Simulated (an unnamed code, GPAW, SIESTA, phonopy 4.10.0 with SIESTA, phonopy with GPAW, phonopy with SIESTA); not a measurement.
## Sn: vibrational entropy S against temperature, fitted and tested on a withheld row

The database entry behind the starting cell differs from later determinations by our own check (about 0.3 % short, nanocrystals), so it need not match the best structure at ambient conditions.

System: Sn, 2 Sn in the cell, space group Fd-3m. Cell as run: a = 4.784, b = 4.784, c = 4.784 Å, angles 60.0, 60.0, 60.0°, 2 atoms.

Method: DFT PBE, numerical atomic orbitals (SZ), PseudoDojo norm-conserving pseudopotentials converted to PSML (phonopy 4.10.0 with SIESTA 5.4.2). Settings shared by all rows: SZ basis, cutoff 300 Ry, orbital energy shift 0.005 Ry, smearing width 0.1 eV, 5×5×5 k-mesh, own relaxed cell on, 2×2×2 supercell, displacement 0.02 Å, n displaced cells 1. These are harmonic frequencies at zero temperature: anharmonic shifts and linewidths and thermal expansion are left out.

Harmonic thermodynamic functions per atom, summed by phonopy over a mesh off the zone centre; melting is ignored.

Results; the value marked ? is withheld:

| temperature (K) | vibrational entropy S (J/mol-atom/K) |
| --- | --- |
| 0 | 0.00 |
| 50 | 9.71 |
| 100 | 20.30 |
| 200 | 35.10 |
| 300 | 44.70 |
| 400 | 51.68 |
| 500 | 57.16 |
| 600 | 61.66 |
| 700 | ? |
| 800 | 68.79 |
| 900 | 71.72 |
| 1000 | 74.33 |

Q: What vibrational entropy S should the row at temperature = 700 K hold? Fit a suitable law to the other rows.

**Law.** At high temperature the harmonic entropy is S = 3R [ln(T/θ₀) + 1] + b/T², with kθ₀ the geometric mean of ħω, so S − 3R ln T is a straight line in 1/T² (3R = 24.943 J/(mol K), T in K). Only rows from 300 K up are used. In symbols, S − 3R ln T = c0 + c1 (10⁴/T²), with vibrational entropy S in J/mol-atom/K.

**Fit.** Least squares on 7 rows: the means are 0.0399084 for 10⁴/T² and -97.8527 for S − 3R ln T; the sums about the means are Sxx = 0.00797109 and Sxy = 0.0312201. So c1 = Sxy/Sxx = 3.9167 and c0 = -97.8527 − c1 × 0.0399084 = -98.009.

| temperature (K) | 10⁴/T² | S − 3R ln T | computed | fit | computed − fit |
| --- | --- | --- | --- | --- | --- |
| 300 | 0.11111 | -97.5717 | 44.70 | 44.698 | 0.002 |
| 400 | 0.0625 | -97.7675 | 51.68 | 51.683 | -0.003 |
| 500 | 0.04 | -97.8535 | 57.16 | 57.161 | -0.001 |
| 600 | 0.027778 | -97.9012 | 61.66 | 61.661 | -0.001 |
| 800 | 0.015625 | -97.9469 | 68.79 | 68.789 | 0.001 |
| 900 | 0.012346 | -97.9549 | 71.72 | 71.714 | 0.006 |
| 1000 | 0.01 | -97.9729 | 74.33 | 74.333 | -0.003 |

The intercept is 3R (1 − ln θ₀), so θ₀ = exp(1 − c0/3R) = 138 K, or 96.1 cm⁻¹.

**Prediction.** At temperature = 700 K, 10⁴/T² = 0.020408, the fit gives S − 3R ln T = -97.9291, so the law predicts 65.477 J/mol-atom/K. The computed value is 65.48 J/mol-atom/K, within one unit of its last digit of the prediction. The row lies between fitted rows, so this is an interpolation.

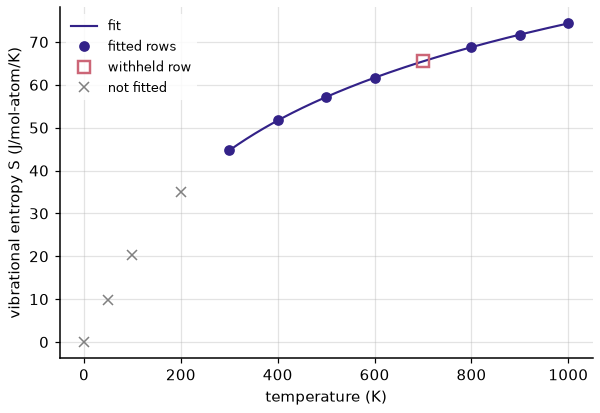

The rows, the fitted law and the withheld row.

The run (SIESTA, forces on displaced supercells, PBE, Sn, 2 atoms in the unit cell, k-mesh 5×5×5, basis SZ, supercell 2×2×2) took 10 s on 4 threads of Arm Neoverse V1, shared host.

[Hosts, paths, dates, database ids (printed as entryN), source tags and the programs' standing remarks are cut or masked in the printed files.]
